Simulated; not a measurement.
## STM study: SrAlSi(101) (P-6m2 bulk, the cell from a database of computed structures, not from a measurement, 4 atomic planes (those closer than 0.6 Å count as one), 10 Å, SiSrAl-terminated)

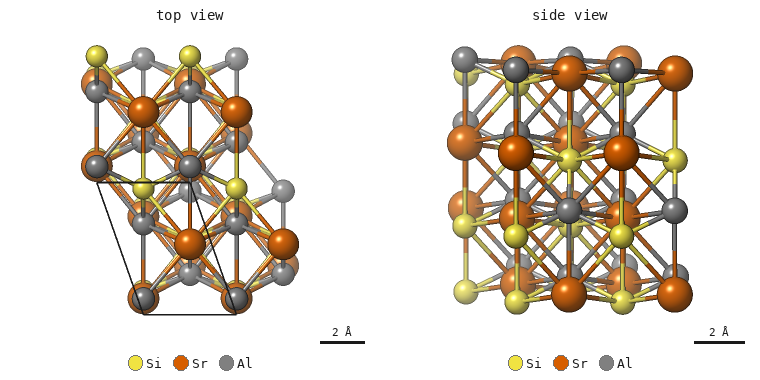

The relaxed structure from above and from the side.

The calculation used DFT PBE, scalar-relativistic, plane waves, PAW. Cutoff 420 eV, 15 × 10 k-points, Gaussian smearing 0.1 eV, dipole correction. The slab is a cut without reconstruction beyond its cell, at the source's lattice constants, with its lower half held fixed and the rest relaxed. No spin polarisation.

The STM signal is simulated in the Tersoff–Hamann approximation. Bias windows are sharp sums over the levels of the k mesh.

```yaml
crystal:
  lattice:
    - [4.24978, 0.00000, 0.00000]
    - [-2.12489, 6.03233, 0.00000]
    - [0.00000, 0.00000, 27.72014]
  atoms:
    - { symbol: Si, position: [0.40510, 0.81020, 0.32467] }
    - { symbol: Sr, position: [0.68612, 0.37224, 0.34221] }
    - { symbol: Al, position: [0.96714, 0.93428, 0.35974] }
    - { symbol: Si, position: [0.09122, 0.18244, 0.42987] }
    - { symbol: Sr, position: [0.37224, 0.74448, 0.44740] }
    - { symbol: Al, position: [0.65326, 0.30652, 0.46493] }
    - { symbol: Si, position: [0.78141, 0.56247, 0.53435] }
    - { symbol: Sr, position: [0.06275, 0.12442, 0.55165] }
    - { symbol: Al, position: [0.34464, 0.68808, 0.57095] }
    - { symbol: Si, position: [0.47748, 0.95418, 0.63927] }
    - { symbol: Sr, position: [0.76717, 0.53314, 0.66120] }
    - { symbol: Al, position: [0.06116, 0.12081, 0.67251] }
```

The last single point, restarted from the relaxation's density, took 15 min on 1 thread of Arm Neoverse N1, on a shared host, peak memory 1.8 GiB.

Part 1: One image

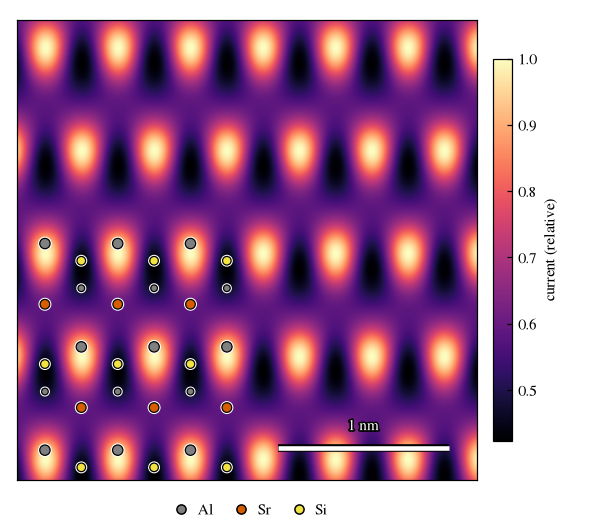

Constant-height image 3.5 Å above the topmost atom of this surface, sample bias +1.50 V. The atoms seen from above are drawn over one corner (deeper ones smaller).

> What lies under the maxima and minima of this image?

The brightest spots lie over the top Al atoms; the darkest points are over the Si atoms 0.9 Å below the top plane. The brightest point carries 2.4 times the current of the darkest.

Part 2: Approach curves

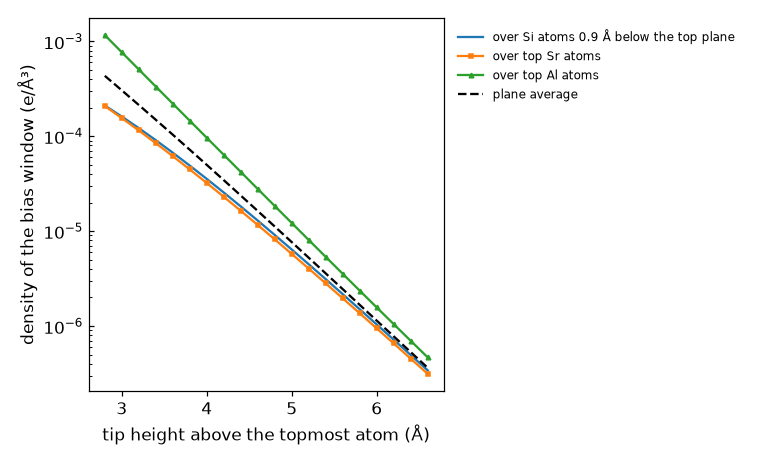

Approach curves over this surface at a sample bias of +0.50 V.

> Estimate the decay constant and the apparent barrier, and compare with the vacuum level, which the run puts 3.51 eV above zero bias.

Near 4 Å the plane average falls as exp(−1.85 z/Å), a factor of 6.3 per ångström, which gives an apparent barrier of 3.2 eV (0.952 eV Å² times the slope squared). The upper edge of the window lies 3.01 eV under the vacuum level. The apparent barrier is close to 3.01 eV. At 4 Å the 0.25 eV of states nearest the upper edge carry 75 % of the density.

Part 3: Barrier map

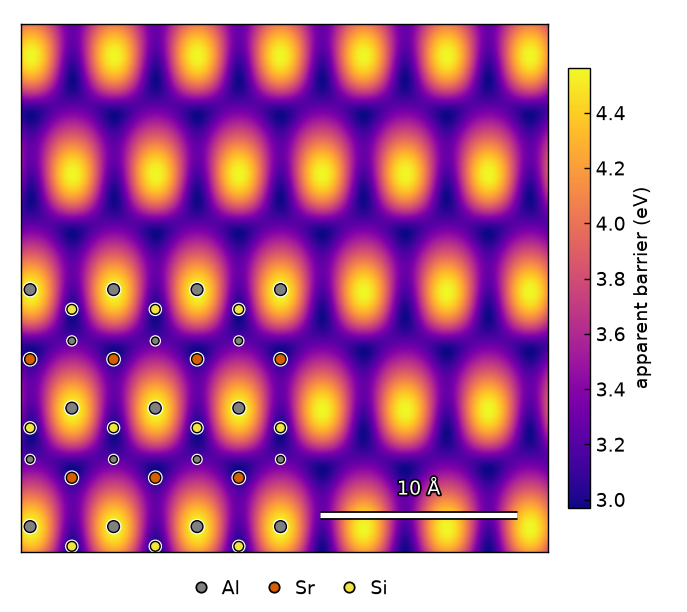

Map of the apparent barrier height, 0.952 eV Å² × (d ln I/dz)², 3.8 Å above this surface at −0.25 V; lighter colours are higher.

> Where is the apparent barrier highest and lowest, and over what range?

It is highest, 4.6 eV, over the top Al atoms, and lowest, 3.0 eV, over the top Sr atoms and the Si atoms 0.9 Å below the top plane. The vacuum level lies 3.51 eV above zero bias.
